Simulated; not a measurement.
# Lattice dynamics of LiPd (Pm-3m), part 2 of 2

Wanted: phonon frequencies of LiPd (Pm-3m) and what follows from them.

DFT PBEsol, scalar-relativistic, plane waves, PAW; PAW set soft_1.

So far. Step 3 (Tight relaxation): The forces vanish by symmetry and the pressure is -0.004 GPa, within the tolerances set. The cell now holds 12.68 Å³/atom. Step 4 (Modes at Γ): Before it was imposed, the acoustic sum rule was missed by 4.1e-5 eV/Å². Small misses are needed for a sound result but don't prove that mesh and cutoff are converged. The lowest optical mode is real, 393 cm⁻¹. The relaxed cell has a = 2.938 Å (conventional setting).

**5. The dispersion**

Stability and thermal properties need the whole zone. Linear response on a 4×4×4 q mesh gives force constants as far as a supercell of that size would.

The input, input.yaml:

```yaml
crystal:
  lattice:
    - [2.9382761439, 0.0, 0.0]
    - [0.0, 2.9382761439, 0.0]
    - [0.0, 0.0, 2.9382761439]
  atoms:
    - { symbol: Li, position: [0.0, 0.0, 0.0] }
    - { symbol: Pd, position: [0.5, 0.5, 0.5] }
kpoints:
  mp_grid: { grid: [16, 16, 16] }
hamiltonian:
  xc: pbesol
  pseudopotentials: { kind: paw, paw: { folder: soft_1 }, xc_functional: pbe }
scf:
  occupations: { method: methfessel_paxton, width: 0.2 }
output:
  eigenvalues: true
phonons:
  method: dfpt
  qmesh: [4, 4, 4]
  temperatures: { t_max: 1000, t_step: 50 }
  qpath:
    path:
      - [[0.0, 0.0, 0.0], [0.0, 0.5, 0.0], [0.5, 0.5, 0.0], [0.0, 0.0, 0.0], [0.5, 0.5, 0.5], [0.0, 0.5, 0.0]]
      - [[0.5, 0.5, 0.5], [0.5, 0.5, 0.0]]
    npoints: 10
```

Command:

```
$ dft run input.yaml --threads 4 --pin off --max-ram 10240MiB --backend cpu --events-out ev --progress --plain --runs-dir out
```

Numbers of over 12 decimals in the logs are rounded to 6 here.

What it wrote:

```text
[...]
Crystal: 2 atoms, lattice volume = 25.368 Å³
Basis set: ecut = 420 eV, 485 PW (Γ), exchange–correlation on 40×40×40 points (8 copies of the dense FFT grid, shifted against one another)
Bands: 15, of which v1, the nominal top of the filled ones, is band 11 counted from 1 (10 counted from 0)
Symmetry: 48 space group operations
k-points: 165 of 4096
[...]
SCF iter   1: F=—  HF=-7113.814323 eV  |F-HF|=—  |Δ(HF+E_count)|=         —  Δρ=2.31e-1  dr2=1.82e1  ethr=3.10e-3  ⟨swp⟩=5.1  Hψ=10894  notcnv=0
[...]
SCF iter   8: F=-7110.419322 eV  HF=-7110.419322 eV  |F-HF|=1.82e-12  |Δ(HF+E_count)|=  4.10e-10  S|Δr|=    0.00e0  Δρ=2.18e-7  dr2=8.53e-12  ethr=1.00e-12  ⟨swp⟩=5.4  Hψ=11459  notcnv=0
SCF 1 converged in 8 iterations: F = -7110.419322 eV  dr2 = 8.53e-12
[...]
phonons: the bands overlap, so this run is a metal and interpolates without the dipole-dipole term. If the crystal is really an insulator or semiconductor, its LO-TO splitting is missing
NSCF: frozen V_eff on 165 k-points
WARN: eigensolver did not converge in 2 slots of this pass, the one above among them; of largest residual over every band (k=109): 1 band(s) unlocked (lowest unlocked band 14, counted from 0; max residual 8.72e-5 eV among the unlocked bands, 8.72e-5 eV over every band); of lowest unlocked band (k=109): band 14
[...]
DFPT response loops at q = (0, 0, 0) (fractional): preconditioner auto → Kerker (q_TF=auto, 2.644 Å⁻¹) (partly filled bands, converged f_vac=0.000); β = 1.00, the filter's whole step (`scf.mixing.beta` (0.50) is not read by the response loops under this deck's `scf.mixing.preconditioner`; to damp them name `kerker` or `kerker_dos`, under which they read `scf.mixing.beta`, and type it under 1.00, their step now; both keys bind the ground state too); Broyden in place of MSR1
[...]
SCF converged after 8 iterations
[...]
Free energy (F): -7110.419322 eV
[...]
Internal energy: -7110.419889 eV  (E = F + TS)
E sigma→0 (E₀):  -7110.419463 eV
Entropy (-TS):   0.000567 eV (0.284 meV/atom)
Fermi energy:    12.273432 eV
[...]
--- Band table (eV; the first three rows and the last of 165) ---
  k-point 0: bands = [... 7 lower, 8.7728, 11.4901, 11.4901, 11.4901, 21.3814, 21.3814, 21.3814, 27.6152]
  k-point 1: bands = [... 7 lower, 8.8130, 11.4414, 11.4414, 11.4939, 21.0134, 21.5054, 21.5054, 27.5337]
  k-point 2: bands = [... 7 lower, 8.9428, 11.3069, 11.3069, 11.5047, 20.1182, 21.8662, 21.8662, 27.3029]
  k-point 164: bands = [... 7 lower, 8.6069, 12.3395, 12.3395, 19.0246, 19.0246, 19.0246, 21.8809, 21.8809]
--- Phonons (Γ-DFPT): 2 representative perturbations + reference (Σ response iterations 7) ---
  ASR residual: 3.998e-5 → 0.000e0 eV/Å²; symmetrization residual: 1.007e-8 eV/Å²
  ASR residual per site (eV/Å²): 2.44e-5 4.00e-5
  Γ frequencies (cm⁻¹): 0.00 0.00 0.00 393.26 393.26 393.26
--- Phonons (arbitrary-q DFPT): 10 irreducible q on the 4×4×4 mesh ---
  q = [0.0000, 0.0000, 0.0000] (star 1, of the zone-centre solve; hermiticity 5.44e-9, symmetrization 3.92e-12): -0.00 0.00 0.00 393.26 393.26 393.26
  q = [0.0000, 0.0000, 0.2500] (star 6, 4 solved perturbations in 4032 linear systems a pass and spin channel, the states on 1296 of 4096 k-point pairs; hermiticity 6.17e-8, symmetrization 4.09e-13): 68.37 68.37 92.57 385.11 385.11 428.80
[...]
q = [0.0000, 0.2500, -0.5000] (star 12, 6 solved perturbations on 1296 of 4096 k-point pairs; hermiticity 7.41e-8, symmetrization 1.49e-8): 97.45 103.45 105.10 373.78 403.79 440.18
[...]
sum rule: each row above includes the acoustic sum rule's correction from the zone centre's row sums; it moved no ω² by more than (0.98 cm⁻¹)²
  mesh force constants: q→R imaginary residual 2.96e-18; ASR residual 3.998e-5 → 0.000e0 eV/Å²; symmetrization residual 7.105e-15 eV/Å²
  interpolated dispersion: 62 rows × 6 modes
  density of states and harmonic sums: on the 24×24×24 q-mesh, interpolated from the force constants of a 4×4×4 supercell (no non-analytic term)
  largest difference from the sums on the solved wave vectors: F 1.35e-2 eV, S 1.76e-5 and C_V 4.02e-6 eV/K
  zero-point energy: 0.093930 eV/cell   skipped modes (ω ≤ 0): 3   left out of the sums: 3.62e-5 of the cell's modes: C_V's classical limit lies that fraction below 3 k_B per atom; for a crystal, a wire or a layer, F and S can be off by more, and a phonons.interpolated_qmesh denser along its periods is the remedy for the sampling
```

Elapsed: 4 min, on 4 threads of Arm Neoverse V2, shared host; peak memory 2 GiB.

This step gave:

```yaml
sum_rule_residual_before_enforcement: 4.00e-5 eV/Å²
lowest_frequency_on_the_path: 0 cm⁻¹
highest_frequency_on_the_path_or_at_a_solved_wavevector: 456.8 cm⁻¹
mean_frequency: 252.5 cm⁻¹
debye_temperature_second_moment: 552 K
logarithmic_mean_frequency: 196.2 cm⁻¹
lowest_mode_on_the_q_mesh_acoustic_modes_at_gamma_apart: 54.46 cm⁻¹
zero_point_energy_per_atom: 46.96 meV
heat_capacity_at_300_k: 21.39 J/(mol atoms K)
vibrational_entropy_at_300_k: 28.40 J/(mol atoms K)
edges_of_the_widest_gap_between_branches_on_path_and_mesh: 140.8, 373.8 cm⁻¹
```

Frequencies (cm⁻¹) solved at each irreducible wavevector; negative means imaginary. Frequencies by wavevector, by row:

```
q in reciprocal lattice units  star  mode 1  mode 2  mode 3  mode 4  mode 5  mode 6
                        0 0 0     1       0       0       0   393.3   393.3   393.3
                     0 0 0.25     6    68.4    68.4    92.6   385.1   385.1   428.8
                     0 0 -0.5     3   100.5   100.5   129.4   374.2   374.2   456.8
                  0 0.25 0.25    12    54.5    86.6   116.4   379.9   413.5   415.6
                  0 0.25 -0.5    12    97.5   103.5   105.1   373.8   403.8   440.2
                  0 -0.5 -0.5     3    85.3    85.3   104.6   374.3   430.5   430.5
               0.25 0.25 0.25     8    89.1    89.1     110   407.9   407.9   408.5
               0.25 0.25 -0.5    12    94.9   104.3     122     396   405.4   433.9
               0.25 -0.5 -0.5     6   111.1   111.1   127.5   403.4   427.9   427.9
               -0.5 -0.5 -0.5     1   140.8   140.8   140.8   429.4   429.4   429.4
```

Interpolated from a 4×4×4 q mesh. The phonon branches at the labelled points (cm⁻¹):

```
    point  branch 1  branch 2  branch 3  branch 4  branch 5  branch 6
        Γ         0         0         0       393       393       393
        X       100       100       129       374       374       457
        M        85        85       105       374       430       430
        Γ         0         0         0       393       393       393
        R       141       141       141       429       429       429
        X       100       100       129       374       374       457
jump to R       141       141       141       429       429       429
        M        85        85       105       374       430       430
```

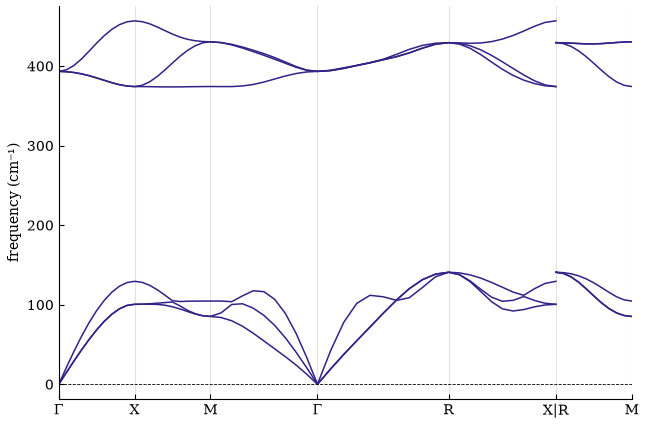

Phonon branches along the path.

The phonon density of states has structure finer than the step of the table below, so its rows give means over 25 cm⁻¹, whole bins alone (the curve runs from 2.5 to 458 cm⁻¹). Peaks (cm⁻¹: height): 102.5: 0.0771, 112.5: 0.0767, 377.5: 0.0533, 427.5: 0.0746.

Tetrahedra on a 24×24×24 mesh, mean over bins of 5 cm-1. Interpolated from a 4×4×4 q mesh. Phonon density of states against wavenumber; means over each step:

```
wavenumber (cm⁻¹)  phonon density of states (1/cm⁻¹/cell)
               25                                 0.00155
               50                                 0.00714
               75                                  0.0223
              100                                  0.0600
              125                                  0.0284
              150                                  5.8e-4
              175                                       0
              200                                       0
              225                                       0
              250                                       0
              275                                       0
              300                                       0
              325                                       0
              350                                       0
              375                                  0.0273
              400                                  0.0390
              425                                  0.0460
```

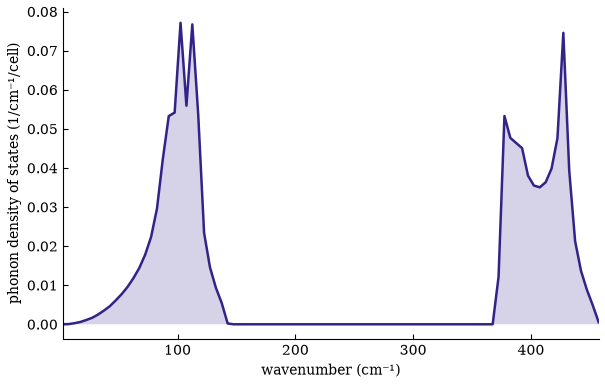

Phonon density of states against wavenumber.

The partial phonon density of states has structure finer than the step of the table below, so its rows give means over 25 cm⁻¹, whole bins alone (the curve runs from -10 to 480 cm⁻¹). Peaks (cm⁻¹: height): Li 381.5: 0.0472, 427.7: 0.0591; Pd 104.1: 0.0678.

Phonopy on the run's constants, 19x19x19 mesh, Gaussian sigma 3.5 cm-1. Interpolated from a 4×4×4 q mesh. Table of partial phonon density of states by wavenumber; means over each step; values in 1/cm⁻¹/cell:

```
wavenumber (cm⁻¹)       Li       Pd
               25   9.5e-5  0.00155
               50   3.8e-4  0.00685
               75   9.5e-4   0.0216
              100  0.00136   0.0581
              125   2.8e-4   0.0280
              150   1.0e-6   8.0e-4
              175        0        0
              200        0        0
              225        0        0
              250        0        0
              275        0        0
              300        0        0
              325        0        0
              350   3.1e-6        0
              375   0.0271   3.2e-4
              400   0.0378  0.00109
              425   0.0439  0.00149
              450  0.00815   1.5e-4
```

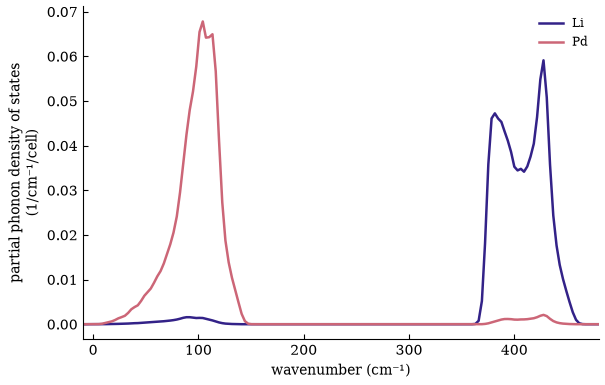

Partial phonon density of states, plotted against wavenumber.

Second derivatives of the energy by pair, one row for each kind of neighbour of each atom listed. Each entry sums the pair over the periodic images of the supercell that the q mesh stands for, and in a polar crystal it holds the long-range dipole part too. Force constants by pair, by row:

```
atom  neighbour  distance (Å)  third of the trace (eV/Å²)  along the pair's line (eV/Å²)
 Li1     itself             0                       4.147                              –
 Li1         Pd         2.545                     -0.4825                         -1.556
 Li1         Li         2.938                     -0.0546                         -0.268
 Li1         Li         4.155                      0.0044                        -0.0292
 Li1         Pd         4.873                       0.005                          0.015
 Li1         Li         5.089                     -0.0156                        -0.0324
 Li1         Li         5.877                      0.0064                        -0.0025
 Li1         Pd         6.404                      0.0014                         0.0045
 Li1         Li          6.57                     -0.0039                        -0.0046
 Pd2     itself             0                       5.499                              –
 Pd2         Li         2.545                     -0.4825                         -1.556
 Pd2         Pd         2.938                     -0.3317                        -0.7284
 Pd2         Pd         4.155                      0.0139                         0.0045
 Pd2         Li         4.873                       0.005                          0.015
 Pd2         Pd         5.089                    -4.00e-4                        -0.0137
 Pd2         Pd         5.877                      0.0346                        -0.0205
 Pd2         Li         6.404                      0.0014                         0.0045
 Pd2         Pd          6.57                     -0.0026                         0.0122
```

Harmonic thermodynamic functions per atom, from the density of states. Interpolated from a 4×4×4 q mesh. Thermodynamic functions, by row:

```
T (K)  F_vib (meV/atom)  S (J/mol-atom/K)  C_V (J/mol-atom/K)
    0             46.96                 0                   0
   50             46.44             3.477               6.782
  100             42.93             9.901               11.81
  200             27.05             20.31               18.33
  300              1.63              28.4               21.39
  400            -31.23             34.77               22.79
  500            -70.04             39.94               23.52
  600            -113.7             44.27               23.93
  700            -161.6             47.98               24.19
  800              -213             51.23               24.36
  900            -267.6              54.1               24.48
 1000            -325.1             56.69               24.57
```

Harmonic mean-square displacement, third of the trace. Interpolated from a 4×4×4 q mesh. Mean square displacements, by row:

```
T (K)  Li1 U_eq (Å²)  Pd2 U_eq (Å²)
    0        0.00662        0.00171
  100        0.00774        0.00338
  300        0.01303        0.00917
  600        0.02336        0.01816
```

Symmetry leaves 10 wavevectors to solve. The lowest mode among them, the acoustic zeros apart, lies at q = (0, 0.25, 0.25) and is real, 54.5 cm⁻¹.

**6. Another isotope, element Li, natural mass 6.94 amu**

An isotope changes the mass and not the force constants, so no new electronic calculation is needed; the shifts show which modes move this element.

The same force constants with the mass of Li changed from 6.940 to 6.015 u (phonopy, no LO-TO term). Both lists are sorted by frequency; levels can cross, so a row need not hold one and the same mode. Modes under 3 cm⁻¹ are left out. Isotope shifts, by row:

```
          q  rank  natural mass (cm⁻¹)  changed mass (cm⁻¹)
      0 0 0     4                393.3                420.7
      0 0 0     5                393.3                420.7
      0 0 0     6                393.3                420.7
   0 0 0.25     1                68.37                68.53
   0 0 0.25     2                68.37                68.53
   0 0 0.25     3                92.57                92.73
   0 0 0.25     4                385.1                412.7
   0 0 0.25     5                385.1                412.7
   0 0 0.25     6                428.8                459.8
   0 0 -0.5     1                100.5                100.5
   0 0 -0.5     2                100.5                100.5
   0 0 -0.5     3                129.4                129.4
   0 0 -0.5     4                374.2                  402
   0 0 -0.5     5                374.2                  402
   0 0 -0.5     6                456.8                490.6
0 0.25 0.25     1                54.46                54.68
0 0.25 0.25     2                86.62                86.74
0 0.25 0.25     3                116.4                116.4
0 0.25 0.25     4                379.9                407.5
0 0.25 0.25     5                413.5                442.4
0 0.25 0.25     6                415.6                446.4
```

A mode of this element alone would shift by +7.41 %. The highest zone-centre frequency without the field goes from 393.3 to 420.7 cm⁻¹ (+7.0 %). The product of the frequency ratios over all optical modes at Γ is 1.224; the product rule, (m/m′)^(3k/2) (M′/M)^(3/2) with k = 1 such atoms and M the mass of the cell, gives 1.224.

**7. Isotope substitution, element Pd, natural mass 106.42 amu**

The same for Pd, from 106.42 to 109.91 u.

A mode of this element alone would shift by -1.60 %. The highest zone-centre frequency without the field goes from 393.3 to 392.9 cm⁻¹ (-0.1 %). The product of the frequency ratios over all optical modes at Γ is 0.997; the product rule, (m/m′)^(3k/2) (M′/M)^(3/2) with k = 1 such atoms and M the mass of the cell, gives 0.997.

**8. What came out**

```json
{"space group after relaxation (within 0.01 Å)": "Pm-3m", "volume per atom": "12.7 Å³", "electronic character": "no gap on this mesh", "highest optical mode at the zone centre (no LO-TO term)": "393 cm⁻¹", "lowest optical zone-centre mode": "393 cm⁻¹", "lowest mode on the q mesh (acoustic modes at Γ apart)": "54.5 cm⁻¹", "highest frequency on the path or at a solved wavevector": "457 cm⁻¹", "zero-point energy per atom": "47.0 meV", "heat capacity at 300 K": "21.4 J/(mol atoms K)", "vibrational entropy at 300 K": "28.4 J/(mol atoms K)", "Debye temperature (second moment)": "552 K", "imaginary modes on the 4×4×4 q mesh": "none"}
```

**Reading.** The structure is a minimum as far as tested: no mode is imaginary at the 10 irreducible wavevectors of the 4×4×4 mesh, and the softest away from the acoustic zeros lies at 54 cm⁻¹. The optical modes at Γ form one degenerate level at 393 cm⁻¹. The highest mode in this list at Γ, 393.3 cm⁻¹, is mostly motion of Li (94 % of the kinetic energy). On the path and the mesh, the widest gap between branches runs from 141 to 374 cm⁻¹. With no gap, or one that is small against the smearing, the frequencies hang on the k mesh and the smearing, most of all near Kohn anomalies. The phonon runs are without spin polarisation, although the cell has an odd electron count. The PAW files were made for PBE and serve the other functionals too. A phonon run warned that its eigensolver left some bands unconverged in a pass. These are harmonic frequencies at zero temperature: anharmonic shifts, linewidths and thermal expansion are left out.

[Logs are printed without paths, hosts, clocks, repeated set-up lines and the standing remarks that a program may print on its own settings, such as how far it seeks lower states.]

[Hosts, paths, dates, database ids (printed as entryN), source tags and the programs' standing remarks are cut or masked in the printed files.]
